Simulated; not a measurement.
# In_Al in AlN (P6_3mc), charge −1, part 2 of 2

Wanted: the geometry of In_Al at charge −1 in AlN (P6_3mc), and the states that it brings. We take a cell of 72 host atoms with 1 Al taken out and 1 In put in.

Plane-wave PAW DFT, r2SCAN and HSE06; relaxation and single points of a defect supercell at fixed charge in a uniform background.

So far: The starting structure; Relaxation, r2SCAN.

**2. Relaxation, r2SCAN (continued)**

Level of this step: plane-wave PAW DFT, r2SCAN; relaxation of all atoms of a supercell at fixed charge in a uniform background; PAW set soft_1.

The steps of the relaxation:

```
step  energy less that of the first step (eV)  largest force component (eV/Å)
   1                                   0.0000                          6.3711
   2                                  -3.2611                          2.2456
   3                                  -4.4806                          0.9406
   4                                  -4.5953                          0.2922
   5                                  -4.5895                          0.6953
   6                                  -4.6413                          0.1199
   7                                  -4.6489                          0.2368
   8                                  -4.6603                          0.1389
   9                                  -4.6747                          0.1309
  10                                  -4.6804                          0.0779
  11                                  -4.6874                          0.0927
  12                                  -4.6913                          0.0910
  13                                  -4.6939                          0.0290
  14                                  -4.6944                          0.0209
  15                                  -4.6945                          0.0059
```

Relaxation step 5 was tried and not accepted.

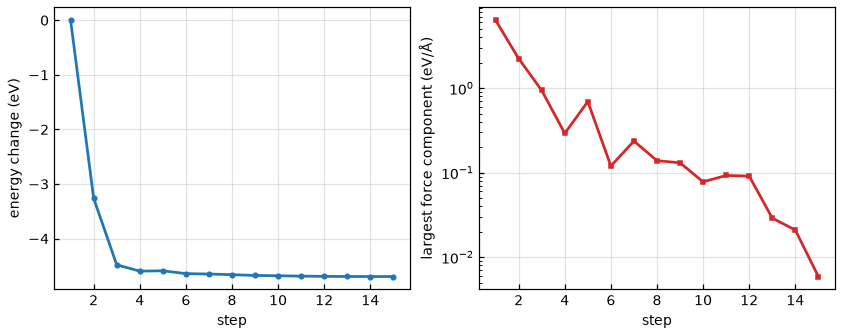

Energy and largest force along the relaxation.

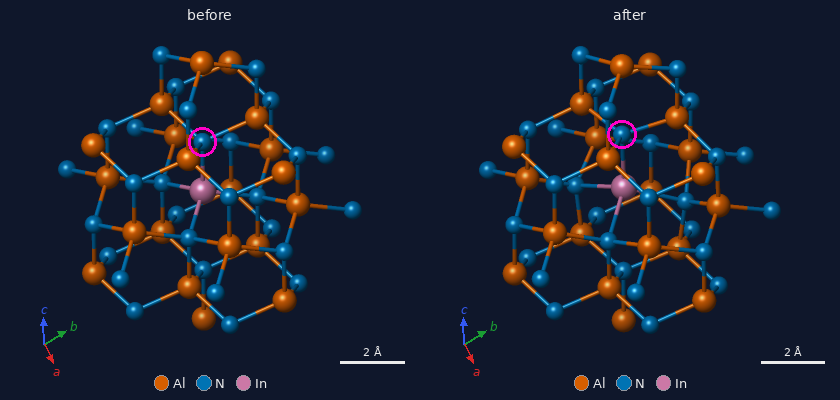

Before and after: the atoms that start within 5 Å of the centre. N40, which moves most, is ringed if it is among them.

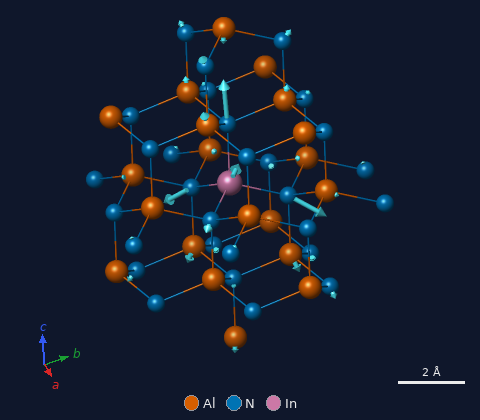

Displacements in the relaxation from the typed sites near the centre, exaggerated, the mean shift taken out; the longest in the cell stands for 0.37 Å.

The atoms that moved most (Å, from the sites as typed, ahead of the random displacement, the mean shift of all atoms taken out):

| atom | dx | dy | dz | length |
| --- | --- | --- | --- | --- |
| N40 | 0.041 | -0.026 | 0.367 | 0.370 |
| N43 | 0.046 | 0.267 | -0.171 | 0.321 |
| N11 | -0.207 | -0.172 | -0.170 | 0.318 |
| In34 | -0.139 | 0.081 | 0.059 | 0.172 |
| Al41 | 0.011 | 0.038 | -0.090 | 0.098 |
| Al9 | -0.027 | -0.028 | -0.089 | 0.097 |
| Al37 | 0.044 | -0.026 | 0.081 | 0.096 |
| N35 | 0.076 | -0.044 | -0.039 | 0.096 |

The largest force component ends at 0.0059 eV/Å, within the tolerance of 0.02 eV/Å. The energy fell by 4.69 eV, counted from the randomly displaced start.

Neighbours of In34 at the end:

| atom | distance (Å) |
| --- | --- |
| N11 | 2.150 |
| N43 | 2.150 |
| N35 | 2.155 |
| N40 | 2.217 |
| Al42 | 2.929 |
| Al10 | 2.930 |
| Al45 | 3.028 |
| Al13 | 3.031 |

**3. Relaxation, HSE06**

A change of functional changes the forces, most of all where a carrier localises, so the structure is relaxed again under HSE06.

Contents of qm1_M1.hrelax/input.yaml:

```yaml
crystal:
  checkpoint: "../qm1_M1.relax.run"
  host: checkpoint
total_charge: -1
basis:
  ecutwfc: 420
  xc_grid: 2
hamiltonian:
  xc: hse06
  pseudopotentials: { kind: paw, paw: { folder: soft_1 } }
kpoints:
  mp_grid: { grid: [1, 1, 1], shift: [0.25, 0.25, 0.25] }
magnetization:
  spin_polarized: true
  initial_magnetization: 1
  spin_locking: { lock_magnetization: hard }
scf:
  occupations: { method: fixed }
  max_iter: 100
output:
  forces: true
  charged_corrections:
    epsilon: [4.49, 4.49, 4.72]
    static_epsilon: [8.15, 8.15, 9.65]
    defect_position: [0.444444, 0.555556, 0.499602]
relax:
  f_tol: 0.03
  max_steps: 40
  escape_saddle: false
checkpoint:
  write: "../qm1_M1.hrelax.run"
  compress: false
  write_wavefunctions: true
  write_every: 100000
```

Launch:

```bash
$ dft run input.yaml --threads 8 --pin off --max-ram 18841MiB --backend cpu --events-out ev --progress --plain --runs-dir out
```

Numbers of over 12 decimals in the logs are rounded to 6 here.

What it wrote:

```text
[...]
Warning: kpoints.mp_grid.shift: disabling space-group detection — at a shift other than 0 and half a step a hybrid functional's run that is held to the crystal's symmetry can end above its lowest state, and by default nothing tells of it, so the full k-mesh [...]
crystal.checkpoint: the structure is that of <dir>, a `relax` run, at its step 15: its result, under r2scan at a charge of -1 e; 72 atoms read, 0 with a starting moment; this deck's functional is hse06; no density is read with it (checkpoint.read); [...]
exact exchange: scf.exx.singularity resolves to wigner_seitz, which cuts the screened interaction at the faces of the exchange supercell's Wigner-Seitz cell, so that each pair interacts once, at the shortest of its separations (the periodic images that this [...]
[...]
davidson cushion auto → on  (no smearing: the cushion is to keep the highest requested band from converging to the state above it; pin scf.eigensolver.cushion to override)
Crystal: 72 atoms, lattice volume = 748.907 Å³
Basis set: ecut = 420 eV, 14685 PW (Γ), exchange–correlation on 128×128×144 points (8 copies of the dense FFT grid, shifted against one another)
Bands: 222, of which v1, the nominal top of the filled ones, is band 150 counted from 1 (149 counted from 0)
Symmetry: 1 space group operations
k-points: 1
[...]
Starting moments: Σ|m| = 1 μB on 72 of 72 sites
[...]
SCF iter  13: F=-38318.359160 eV  HF=-38318.359160 eV  |F-HF|=1.79e-8  |Δ(HF+E_count)|=   2.82e-7  Δρ=2.55e-6 (↑2.55e-6 ↓2.20e-6)  dr2=8.98e-8  dr2_m=2.69e-8  M=1.000 μB ∫|m|=1.076 μB  ethr=1.72e-10  ⟨swp⟩=4.0  Hψ=1351  notcnv=0
SCF 1 converged in 13 iterations: F = -38318.359160 eV  dr2 = 8.98e-8
[...]
Starting moments: Σ|m| = 1 μB on 72 of 72 sites; this step starts from the density that it was given
[...]
Exchange kernel: α = 0.2500, screened, ω = 0.2079 Å⁻¹, Wigner–Seitz truncation, v(0) = 858.6100 eV·Å³, q-mesh 1×1×1, nearest image of the exchange supercell L = 9.32 Å, pair-density grid 45×45×48, without the augmentation charges, whose exchange is taken in [...]
Frozen-core exchange: fock
[...]
SCF iter   6: F=-38338.894361 eV  HF=-38338.894371 eV  |F-HF|=1.00e-5  |Δ(HF+E_count)|=   3.44e-5  Δρ=2.75e-5 (↑2.75e-5 ↓2.49e-5)  dr2=1.41e-5  dr2_m=1.10e-6  M=1.000 μB ∫|m|=1.118 μB  ethr=3.49e-8  ⟨swp⟩=4.0  Hψ=1079  notcnv=0
SCF 2 stopped early in 6 iterations: F = -38338.894361 eV  dr2 = 1.41e-5
  Residual-converged pass: ⟨swp⟩=3.5  Hψ=1134  notcnv=0  max |occ|·‖R‖ = 5.7e-6 eV (tolerance 6.7e-6 eV)  dr2=1.37e-5  dr2_m=1.12e-6  dr2_onsite=1.02e-6  max |Δocc| = 0.0e0
hybrid outer 1: dexx = +1.125e-1 eV, tail = 7.94e-5 eV
SCF iter   1: F=—  HF=-38338.893683 eV  |F-HF|=—  |Δ(HF+E_count)|=         —  Δρ=1.65e-5 (↑1.48e-5 ↓1.65e-5)  dr2=6.31e-6  dr2_m=3.26e-7  M=1.000 μB ∫|m|=1.118 μB  β_m=0.30  ethr=1.33e-7  ⟨swp⟩=4.0  Hψ=1007  notcnv=0
[...]
SCF iter   5: F=-38338.893684 eV  HF=-38338.893684 eV  |F-HF|=7.36e-8  |Δ(HF+E_count)|=   4.76e-8  Δρ=2.11e-6 (↑1.75e-6 ↓2.11e-6)  dr2=9.35e-8  dr2_m=6.77e-9  M=1.000 μB ∫|m|=1.118 μB  ethr=5.08e-11  ⟨swp⟩=6.0  Hψ=1482  notcnv=0  defer=2
SCF 3 converged in 5 iterations: F = -38338.893684 eV  dr2 = 9.35e-8
[...]
hybrid outer 2: dexx = +2.113e-6 eV, tail = 2.15e-7 eV, Δε = 1.18e-3 eV (about 7.14e-5 eV left of the loop's levels), ΔF = 7.30e-3 eV/Å (tail 8.55e-4)
this state was not tested for a lower state beside it, because the functional holds exact exchange (a hybrid, or Hartree-Fock), whose exchange loop this test does not read (fock_operator); [...]
relax step   1: F+E_penalty+E_count = -38338.89368361 eV  Δ(F+E_penalty+E_count) = +0.000e0 eV  max|allowed force component| = 8.044e-2 eV/Å  Δτ_max = 0.0000 Å  (24 SCF iters, accepted)
[...]
SCF iter   5: F=-38338.894763 eV  HF=-38338.894763 eV  |F-HF|=6.55e-8  |Δ(HF+E_count)|=   2.33e-7  Δρ=9.36e-6 (↑9.36e-6 ↓8.76e-6)  dr2=6.54e-7  dr2_m=2.92e-7  M=1.000 μB ∫|m|=1.117 μB  ethr=1.79e-9  ⟨swp⟩=5.0  Hψ=1206  notcnv=0
SCF 4 stopped early in 5 iterations: F = -38338.894763 eV  dr2 = 6.54e-7
[...]
hybrid outer 1: dexx = +3.000e-3 eV, tail = 5.35e-6 eV
SCF iter   1: F=—  HF=-38338.894739 eV  |F-HF|=—  |Δ(HF+E_count)|=         —  Δρ=5.67e-6 (↑5.67e-6 ↓5.01e-6)  dr2=7.63e-7  dr2_m=4.74e-8  M=1.000 μB ∫|m|=1.117 μB  β_m=0.30  ethr=8.95e-9  ⟨swp⟩=4.0  Hψ=1001  notcnv=0
[...]
SCF iter   3: F=-38338.894739 eV  HF=-38338.894739 eV  |F-HF|=1.01e-8  |Δ(HF+E_count)|=   3.44e-9  Δρ=1.46e-6 (↑1.36e-6 ↓1.46e-6)  dr2=2.28e-8  dr2_m=9.40e-9  M=1.000 μB ∫|m|=1.117 μB  ethr=6.04e-11  ⟨swp⟩=6.0  Hψ=1259  notcnv=0
SCF 5 converged in 3 iterations: F = -38338.894739 eV  dr2 = 2.28e-8
[...]
relax step   2: F+E_penalty+E_count = -38338.89473917 eV  Δ(F+E_penalty+E_count) = -1.056e-3 eV  max|allowed force component| = 2.701e-2 eV/Å  Δτ_max = 0.0041 Å  (8 SCF iters, accepted)
hybrid SCF converged: 2 outer / 8 inner (+0 warm-up), last move |dexx| = 1.09e-7 eV, tail = 7.47e-8 eV
Magnetization: 1.0000 μB (150.0000 up, 149.0000 down)
Absolute magnetization: 1.1258 μB (∫|ρ↑−ρ↓|, with the PAW one-centre terms)
[...]
Per-site moments (μB) at R_I (Å): [(4.463458634983137e-5, 0.774426), (0.000131893, 0.751266), (0.000973704, 0.777194), [... 69 left out ...]
Free energy (F): -38338.894739 eV
[...]
Internal energy: -38338.894739 eV  (E = F + TS)
E sigma→0 (E₀):  -38338.894739 eV
Fermi energy:    11.231839 (↑ 11.231839, ↓ 6.541045) eV
[...]
--- Forces (eV/Å), atoms counted from 1 ---
  atom   1  Al     0.00057826     0.00095961    -0.00301568
  atom   2  Al    -0.00276653    -0.01047640    -0.00045643
  [... 7 atoms left out ...]
  atom  10  Al    -0.02279354    -0.01586357    -0.00133066
  atom  11  N      0.00370767     0.02475991     0.00742161
  [... 21 atoms left out ...]
  atom  33  Al     0.00201402    -0.00105001    -0.01479207
  atom  34  In    -0.00125034     0.00188830    -0.00337528
  atom  35  N     -0.01007517     0.00619785     0.00676667
  atom  36  N      0.00255887    -0.00117564     0.00317924
  [... 3 atoms left out ...]
  atom  40  N      0.01131902    -0.00757409     0.01257037
  [... 1 atom left out ...]
  atom  42  Al     0.00058703     0.02701555     0.00011304
  atom  43  N     -0.01893697    -0.01686438     0.00824675
  [... 14 atoms left out ...]
  atom  58  Al     0.00777704    -0.00076888    -0.00117780
  [... 14 atoms left out ...]
  max |Σ_I F_I| component: 8.49e-4 eV/Å
[...]
--- Band table (eV) ---
[...]
guard bands above this table: 21 of the run's 222 bands. The solve was not asked for them (output.publish_guard_bands: true or output.eigenvalues: true publishes all)
--- Relaxed structure (2 steps of the walk, 2 accepted, 0 SCFs on fresh bases) ---
  F+E_penalty+E_count = -38338.89473917 eV   max|allowed force component| = 2.701e-2 eV/Å
  atoms:
    - { symbol: Al, position: [0.221752, 0.110253, 0.249285] }
    - { symbol: Al, position: [0.107361, 0.218739, 0.497848] }
    [... 7 atoms left out ...]
    - { symbol: Al, position: [0.115285, 0.556058, 0.499624] }
    - { symbol: N, position: [0.189689, 0.423286, 0.422891] }
    [... 21 atoms left out ...]
    - { symbol: Al, position: [0.555422, 0.444247, 0.247642] }
    - { symbol: In, position: [0.434534, 0.565335, 0.504978] }
    - { symbol: N, position: [0.560644, 0.439076, 0.436007] }
    - { symbol: N, position: [0.444226, 0.555492, 0.187052] }
    [... 3 atoms left out ...]
    - { symbol: N, position: [0.447245, 0.552088, 0.726463] }
    [... 1 atom left out ...]
    - { symbol: Al, position: [0.443758, 0.884477, 0.499665] }
    - { symbol: N, position: [0.576584, 0.810208, 0.422752] }
    [... 14 atoms left out ...]
    - { symbol: Al, position: [0.777568, 0.554593, 0.499040] }
    [... 14 atoms left out ...]
```

Run time: 4.1 min. Hardware: 8 threads of Arm Neoverse V2, shared host; peak memory 3.2 GiB; 31 min of CPU time.

No atom moved by 0.005 Å in the relaxation.

The largest force component ends at 0.0270 eV/Å, within the tolerance of 0.03 eV/Å. The energy fell by 0.00 eV.

Neighbours of In34 at the end:

| atom | distance (Å) |
| --- | --- |
| N11 | 2.146 |
| N43 | 2.147 |
| N35 | 2.150 |
| N40 | 2.215 |
| Al42 | 2.933 |
| Al10 | 2.933 |
| Al45 | 3.029 |
| Al13 | 3.031 |

**4. Single point on the relaxed structure**

This run also reports how far each state near the gap is spread, and the spin density at the nuclei.

Contents of qm1_M1.hyb/input.yaml:

```yaml
crystal:
  checkpoint: "../qm1_M1.hrelax.run"
  host: checkpoint
total_charge: -1
basis:
  ecutwfc: 420
  xc_grid: 2
hamiltonian:
  xc: hse06
  pseudopotentials: { kind: paw, paw: { folder: soft_1 } }
kpoints:
  mp_grid: { grid: [1, 1, 1], shift: [0.25, 0.25, 0.25] }
magnetization:
  spin_polarized: true
  initial_magnetization: 1
  spin_locking: { lock_magnetization: hard }
scf:
  occupations: { method: fixed }
  max_iter: 100
output:
  forces: true
  charged_corrections:
    epsilon: [4.49, 4.49, 4.72]
    static_epsilon: [8.15, 8.15, 9.65]
    defect_position: [0.444444, 0.555556, 0.499602]
  eigenvalues: true
  eigenstates: { localisation: true }
  populations: true
  efg: {}
  write_density: true
  write_potential: true
  volumetric_format: npy
checkpoint:
  read: "../qm1_M1.hrelax.run"
  write: "../qm1_M1.hyb.run"
  compress: false
  write_wavefunctions: false
  write_every: 100000
```

What it wrote:

```text
[...]
In: output.efg is read without spin–orbit coupling, which moves field gradients at and beside such atoms by some per cent and up to a factor of two; PAW files take it under magnetization.noncollinear and magnetization.spin_orbit
[...]
Crystal: 72 atoms, lattice volume = 748.907 Å³
Basis set: ecut = 420 eV, 14685 PW (Γ), exchange–correlation on 128×128×144 points (8 copies of the dense FFT grid, shifted against one another)
Bands: 222, of which v1, the nominal top of the filled ones, is band 150 counted from 1 (149 counted from 0)
Symmetry: 1 space group operations
k-points: 1
[...]
Stability of the state it starts from, as read at its close in the collinear treatment: not read, because the functional holds exact exchange (a hybrid, or Hartree-Fock), whose exchange loop this test does not read (fock_operator); its run was given moments
[...]
Frozen-core exchange: fock
[...]
atom  58  Al V_zz =    +0.921244   η = 0.5538   by run symmetry: not_imposed
[...]
F Makov-Payne    = n/a  (the rows are of the electrons' constant alone; dft place-levels tells what screens the charge)
[...]
--- Band table (eV) ---
[...]
--- Löwdin populations: 72 sites ---
  site symbol       q [e]    m [muB]
     0     Al      1.8909     0.0004
     1     Al      1.8987     0.0024
  [... 7 atoms left out ...]
     9     Al      1.9454     0.0663
    10      N      6.0459     0.1208
  [... 14 atoms left out ...]
    25     Al      1.8977     0.0024
  [... 6 atoms left out ...]
    32     Al      1.8950     0.0027
    33     In     12.2204     0.2424
    34      N      6.0251    -0.0052
  [... 4 atoms left out ...]
    39      N      6.0485     0.1285
  [... 1 atom left out ...]
    41     Al      1.9455     0.0661
    42      N      6.0458     0.1212
  [... 14 atoms left out ...]
    57     Al      1.8980     0.0027
  [... 14 atoms left out ...]
  spilling = 0.008294 (of n_electrons = 299.000000)
[key lines of the parts left out:]
Magnetization: 1.0000 μB (150.0000 up, 149.0000 down)
Free energy (F): -38338.894739 eV
Fermi energy:    11.231852 (↑ 11.231852, ↓ 6.541036) eV
```

Elapsed: 1.8 min, on 8 threads; peak memory 3 GiB; 13 min of CPU time.

States next to the filling edge at the first k-point, on the run's own zero (eigenstates.tsv). The participation number counts the atoms that a state is spread over, of 72; bands count from 0.

```csv
spin,band,energy (eV),occupation,participation,largest share on,share
down,143,6.015,1.00,28.8,N36,0.11
down,144,6.043,1.00,36.7,N43,0.07
down,145,6.078,1.00,36.0,N11,0.06
down,146,6.225,1.00,24.8,N11,0.13
down,147,6.459,1.00,10.1,N35,0.22
down,148,6.541,1.00,10.3,N40,0.27
down,149,12.658,0.00,15.1,In34,0.19
down,150,13.050,0.00,62.3,In34,0.03
down,151,13.184,0.00,62.4,Al29,0.03
down,152,13.315,0.00,62.7,Al1,0.03
down,153,13.399,0.00,63.3,In34,0.04
up,144,5.981,1.00,26.9,N43,0.10
up,145,6.050,1.00,39.4,N23,0.04
up,146,6.145,1.00,37.6,N11,0.06
up,147,6.352,1.00,16.3,N43,0.14
up,148,6.384,1.00,15.9,N40,0.15
up,149,11.232,1.00,10.0,In34,0.23
up,150,12.968,0.00,53.1,In34,0.05
up,151,13.097,0.00,51.2,In34,0.07
up,152,13.253,0.00,64.0,In34,0.03
up,153,13.302,0.00,60.2,In34,0.05
up,154,13.410,0.00,64.2,Al22,0.03
```

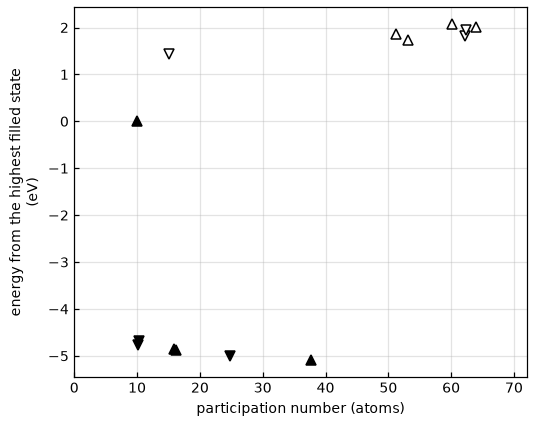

States next to the filling edge at the first k-point: energy against spread. Filled marks are occupied, open marks empty; triangles up and down are the spins.

Under HSE06 at one point at (¼, ¼, ¼), the highest filled state is spin up, spread over 10 of 72 atoms, and the lowest empty one, 1.43 eV above it, is spin down, spread over 15 of 72 atoms.

Löwdin populations of the atoms near the centre, and their excess over far atoms of the same element, which can also hold differences between inequivalent host sites (the log counts sites from 0):

```csv
atom,distance from the centre (Å),electrons,excess
In34,0.17,12.220,-
N35,1.98,6.025,-0.032
N43,2.19,6.046,-0.011
N11,2.19,6.046,-0.011
N40,2.26,6.048,-0.008
Al42,3.07,1.946,0.053
Al10,3.07,1.945,0.053
Al33,3.08,1.895,0.002
```

The largest moments in the atoms' spheres: N40 0.10, N43 0.09, N11 0.09, In34 0.05, N19 0.02, N48 0.02 μB.

Isotropic hyperfine couplings from the contact spin densities (Fermi contact term with core polarisation, no dipolar part), the largest:

```
atom  isotope  distance from the centre (Å)  contact spin density (e/Å³)  A (MHz)
In34    115In                          0.17                         23.5   3437.9
 N40      14N                          2.26                         1.40     66.8
 N43      14N                          2.19                         1.05     50.3
 N11      14N                          2.19                         1.04     49.7
Al61     27Al                          5.36                        0.129     22.3
Al29     27Al                          5.36                        0.127     21.9
 N19      14N                          3.66                        0.293     14.0
 N48      14N                          3.66                        0.281     13.4
 N16      14N                          3.66                        0.274     13.1
Al18     27Al                          5.38                       0.0553      9.6
```

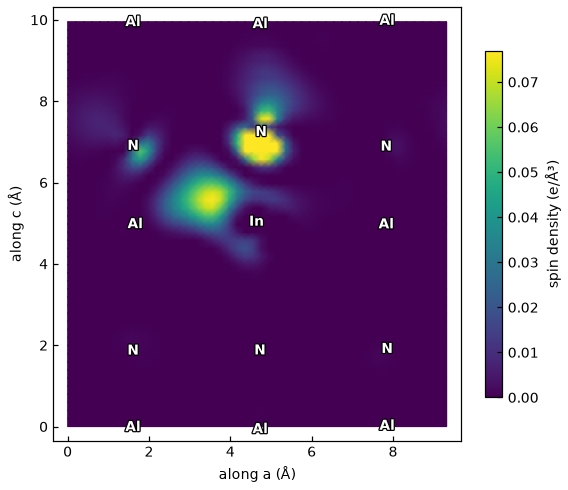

Spin density in the ac plane at fractional y = 0.556, through the centre, with atoms of Al and N and In within 0.45 Å of it.

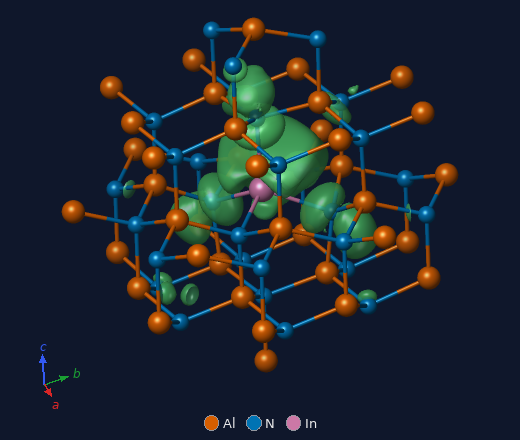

Surface of spin density = 0.01 e/Å³, which holds about 70 % of the integral of its size. Atoms within 5.5 Å of the centre are drawn.

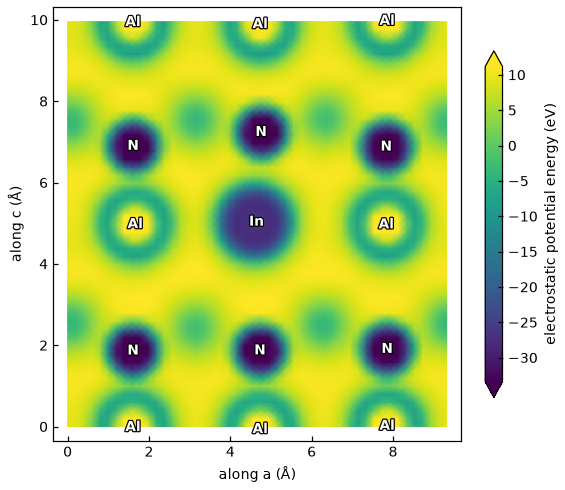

Electrostatic potential energy in the ac plane at fractional y = 0.556, through the centre, with atoms of Al and N and In within 0.45 Å of it. With pseudopotentials it is smooth inside the atoms' cores, unlike the true potential.

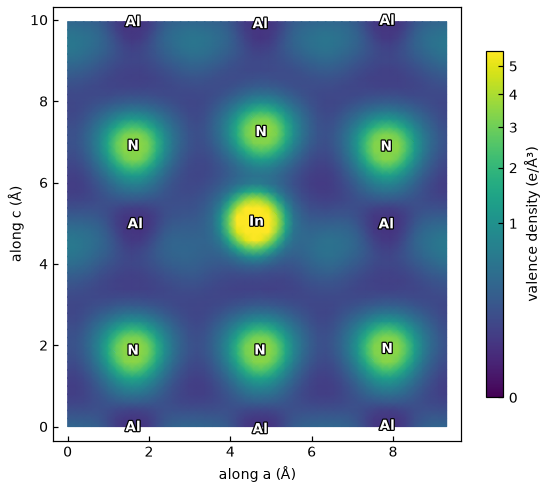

Valence density in the ac plane at fractional y = 0.556, through the centre, with atoms of Al and N and In within 0.45 Å of it. It is the smooth field of the valence electrons, not physical close to the nuclei. The colour scale is stretched toward low values.

**5. Summary of results**

```yaml
charge: −1
total_moment: 1.00 μB, locked in the input
energy_gained_in_the_first_finished_relaxation_of_this_state_as_set_up: 4.69 eV, from the randomly displaced start
largest_displacement_from_the_ideal_sites_hse06: 0.36 Å, counted against the far atoms
neighbours_of_in34_hse06: N 2.15, N 2.15, N 2.15, N 2.22, Al 2.93, Al 2.93 Å
move_of_in34_off_its_site: 0.17 Å
highest_filled_state_at_the_first_k_point: spin up, spread over 10 of 72 atoms
lowest_empty_state_at_the_first_k_point: 1.43 eV above it, spin down, spread over 15 of 72 atoms
largest_moment_in_an_atom_s_sphere: 0.10 μB on N40, 2.3 Å from the centre; 2 others come within a tenth of that
largest_contact_hyperfine_coupling: 3438 MHz (115In, In34)
```

What this shows: At charge −1 the cell relaxes by 4.69 eV from its start (a figure that depends in part on that start) in its first finished relaxation; after the last one (HSE06) atoms stand up to 0.36 Å from the ideal sites; at the first k-point the highest filled state is spread over 10 of 72 atoms and the lowest empty one lies 1.43 eV above it. The energy fell by 4.695 eV from the randomly displaced start; against the sites as typed, N40 ends farthest off, by 0.37 Å, once the mean shift is taken out. What this leaves open: one k-point off the zone centre stands for the whole zone; spin–orbit coupling, which can matter with heavy atoms, is left out.

[Logs are printed without paths, hosts, clocks, repeated set-up lines and the standing remarks that a program may print on its own settings, such as how far it seeks lower states.]

[Hosts, paths, dates, database ids (printed as entryN), source tags and the programs' standing remarks are cut or masked in the printed files.]

[A defect's name tells the site on which it was built; relaxed atoms can leave that site.]

[For some hosts the program warned that the k-mesh of the response run may be too coarse for force constants and the static dielectric constant; such warnings are not shown here.]
